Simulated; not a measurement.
**Geometry relaxation, with input and output: BC$_{8}$ (part 1 of 4)**

BC$_{8}$ (slab, 9 atoms in the cell), computed with DFT PBEsol, scalar-relativistic, plane waves, PAW, spin-polarised.

The structure derives from an entry of the Crystallography Open Database. The input holds or restrains some coordinates. Forces given for the steps count only the free coordinates. It belongs to a series of runs on one base structure; here: B over the place (0/4, 1/4) of the surface cell, its height relaxed. Figures and captions count atoms from 1; the log counts them from 0 in places.

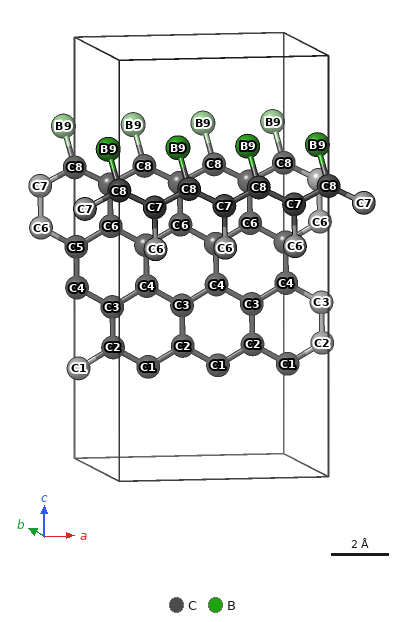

Figure 1. The input geometry (ball-and-stick view of the 3 × 1 repeat of the cell, with the vacuum cut short, seen slightly off an axis; neighbours outside the cell are drawn fainter; atoms are numbered from 1 in the order of the input). An atom can appear more than once, as a periodic image.

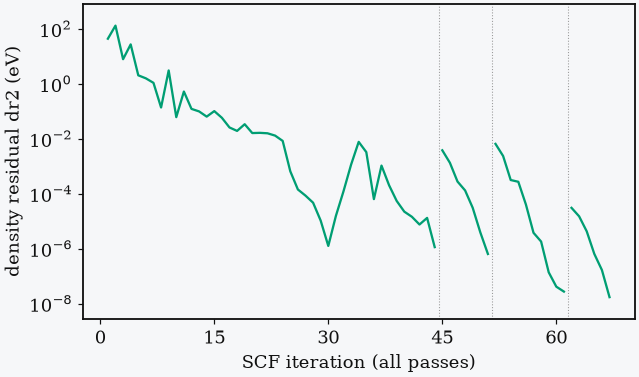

Figure 2. Convergence of the self-consistent field: density residual dr2 against the SCF iteration. The dotted lines part the SCF passes of the relaxation: geometry steps, rejected trials and re-solves on a re-selected basis. The passes take 44, 7, 10 and 6 iterations.

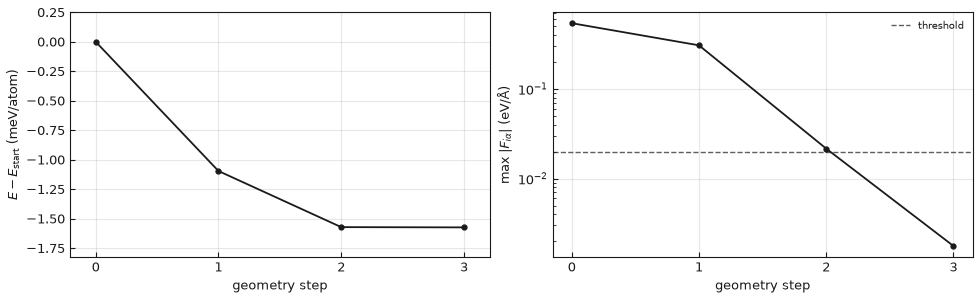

Figure 3. Progress of the restrained relaxation, step by step (the first geometry is step 0 here and step 1 in the log).

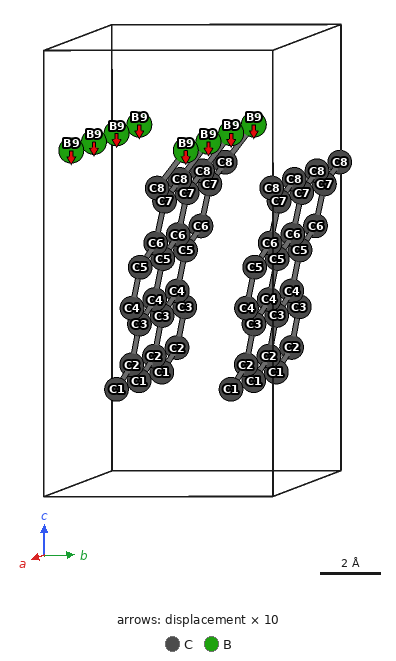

Figure 4. The starting structure with the displacements as red arrows, magnified 10 times (ball-and-stick view of the 3 × 2 repeat of the cell, with the vacuum cut short, seen slightly off an axis). The energy falls by 1.6 meV per atom in 3 geometry steps. The largest force component goes from 0.54 to 0.0018 eV/Å. The atom that moves furthest is B9 (0.051 Å). C stays in place. The lattice vectors keep their values. Distances before and after: C8–B9 1.604 → 1.564 Å. (Atoms are counted from 1 in the order of the input.)

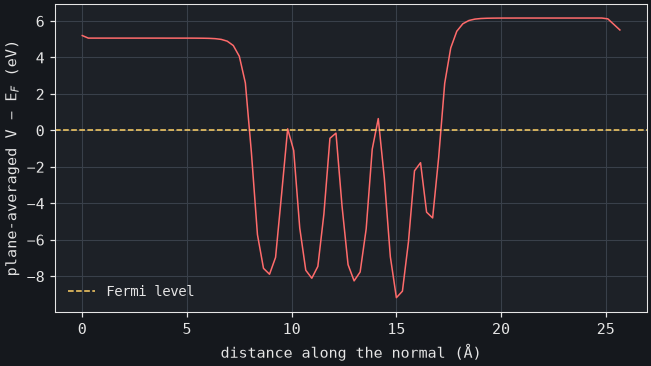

Figure 5. Plane average of the electrostatic potential energy of an electron across the cell, from the Fermi level. The vacuum level lies 6.16 eV above the Fermi level on the upper side and 5.06 eV on the lower.

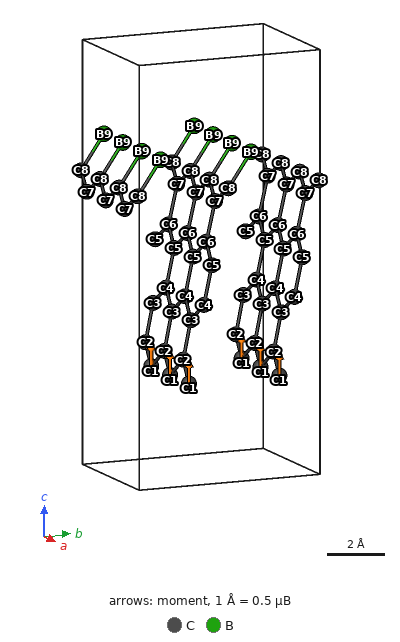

Figure 6. Magnetic moments of the sites as orange arrows (ball-and-stick view of the 3 × 2 repeat of the cell, with the vacuum cut short, seen slightly off an axis; atoms are numbered from 1 in the order of the input); small moments hardly show. The run is collinear, so the axis drawn is arbitrary. Site moments: C1 (0.44 μB); C3 (0.06 μB). They are counted near the atoms and needn't add up to the moment of the cell.

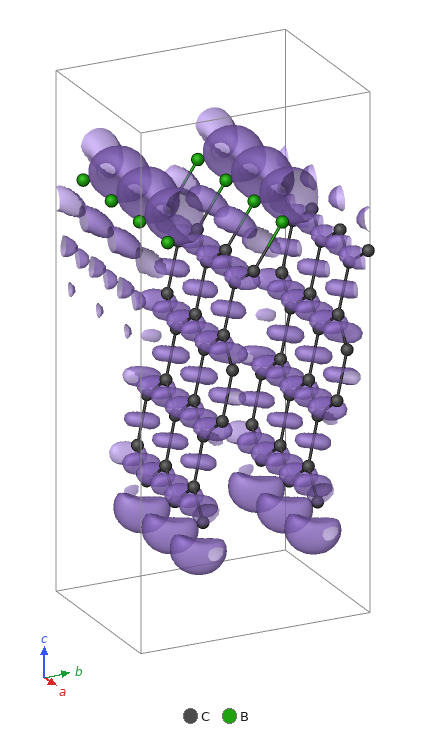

Figure 7. Isosurface of the ELF at 0.85 (purple), seen slightly off an axis. Core shells and regions of very low density are left out. Sticks mark near contacts. B–C (1.56 Å): the ELF peaks at about 0.95 between the atoms (localised, shared-pair bonding). Core electrons are frozen (PAW), so the fields are smoothed inside the atomic spheres.

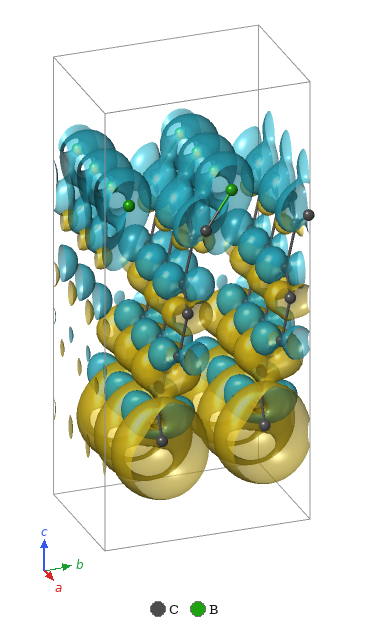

Figure 8. Isosurfaces of the spin density at +0.008 (yellow) and −0.008 e/Å³ (cyan), seen slightly off an axis. Sticks mark near contacts. The spin density sits on C: +0.4 μB in one cell of 9 atoms. The cell of the calculation (9 atoms) carries 1.0 μB net.

The input that produced these results follows, with the program's output.

**Input**
```yaml
crystal:
  lattice:
    - [2.4589102516, 0.0, 0.0]
    - [-1.2294551258, 3.667449709, 0.0]
    - [0.0, 0.0, 25.9639274759]
  atoms:
    - { symbol: C, position: [0.7967867866, 0.5935735732, 0.3273772817] }
    - { symbol: C, position: [0.315595284, 0.631190568, 0.3541949105] }
    - { symbol: C, position: [0.3529778219, 0.7059556438, 0.4078432348] }
    - { symbol: C, position: [0.8717863193, 0.7435726386, 0.4346608636] }
    - { symbol: C, position: [0.9114590076, 0.822916651, 0.4887087079] }
    - { symbol: C, position: [0.4314731292, 0.8629453749, 0.5149168003] }
    - { symbol: C, position: [0.4746413786, 0.9492811675, 0.5702536784] }
    - { symbol: C, position: [0.9937936716, 0.987585573, 0.5935049425] }
    - { symbol: B, position: [0.9937936716, 1.237585573, 0.6428041096], spin: 1.0 }
basis:
  ecutwfc: 420
kpoints:
  mp_grid: { grid: [12, 8, 1] }
hamiltonian:
  xc: pbesol
scf:
  occupations: { method: gaussian, width: 0.05 }
output:
  forces: true
  eigenvalues: true
  populations: true
  write_density: true
  write_potential: true
  elf: true
  volumetric_format: npy
magnetization:
  spin_polarized: true
relax:
  adjacent_minimum: "off"
  f_tol: 0.02
  max_steps: 25
  constraints: [{ sites: [0, 1, 2, 3, 4, 5, 6, 7] }, { site: 8, fix: xy }]
efield:
  axis: 3
  dipole_correction: true
  ramp_width: 0.04
```

Launch command:
```bash
dft run input.yaml --threads 2 --pin off --max-ram 5120MiB --backend cpu --events-out ev --progress --plain --runs-dir out
```

**Output**
```
Engine: dft, x86_64-unknown-linux-gnu
Pseudopotentials: kind: paw
Pseudopotential: C, paw, valence charge 4, recommended cutoff 420 eV (normal), C.paw
Pseudopotential: B, paw, valence charge 3, recommended cutoff 420 eV (normal), B.paw
Functional definition: PBEsol
  exchange = pbesol_x
  correlation = pbesol_c
Crystal: 9 atoms, lattice volume = 234.141 Å³
Basis set: ecut = 420 eV, 4587 PW (Γ), exchange–correlation on 36×54×360 points (8 copies of the dense FFT grid, shifted against one another)
Bands: 27, of which v1, the nominal top of the filled ones, is band 18 counted from 1 (17 counted from 0)
Symmetry: 1 space group operations
k-points: 50 of 96 (time reversal used)
Non-local potential: C, projectors of the file, l = 0: 2, l = 1: 2, l = 2: 1
Non-local potential: B, projectors of the file, l = 0: 2, l = 1: 2, l = 2: 1
PAW form: soft (Blöchl's): semilocal exchange-correlation on the pseudo side does not see the compensation charge
PAW frozen core: C, regenerated for the run's functional, and the local potential with it (the file was generated under x = pbe(κ = 0.804, μ = 0.2195149727645171), c = pbe(β = 0.06672455060314922))
PAW frozen core: B, regenerated for the run's functional, and the local potential with it (the file was generated under x = pbe(κ = 0.804, μ = 0.2195149727645171), c = pbe(β = 0.06672455060314922))
PAW one-centre angular grid: C, 110 points (default); XC on 64 Gauss nodes
PAW one-centre angular grid: B, 110 points (default); XC on 64 Gauss nodes
Initial density: superposition of atomic densities (neutral atoms: chi_scale 0, normalization atom)
Starting moments: Σ|m| = 1 μB on 1 of 9 sites
Initial wavefunctions: pseudopotential atomic-orbital guess
Functional: x = pbesol(κ = 0.804, μ = 0.12345679012345678), c = pbesol(β = 0.046)
```

Timing: the PBEsol relaxation behind this (9 atoms in its input) took 2.2 min (wall time) on 2 threads of Intel Xeon 6975P-C (Granite Rapids), with a peak memory of 0.84 GiB. The host was shared, so the time is rough. The program was a development build.
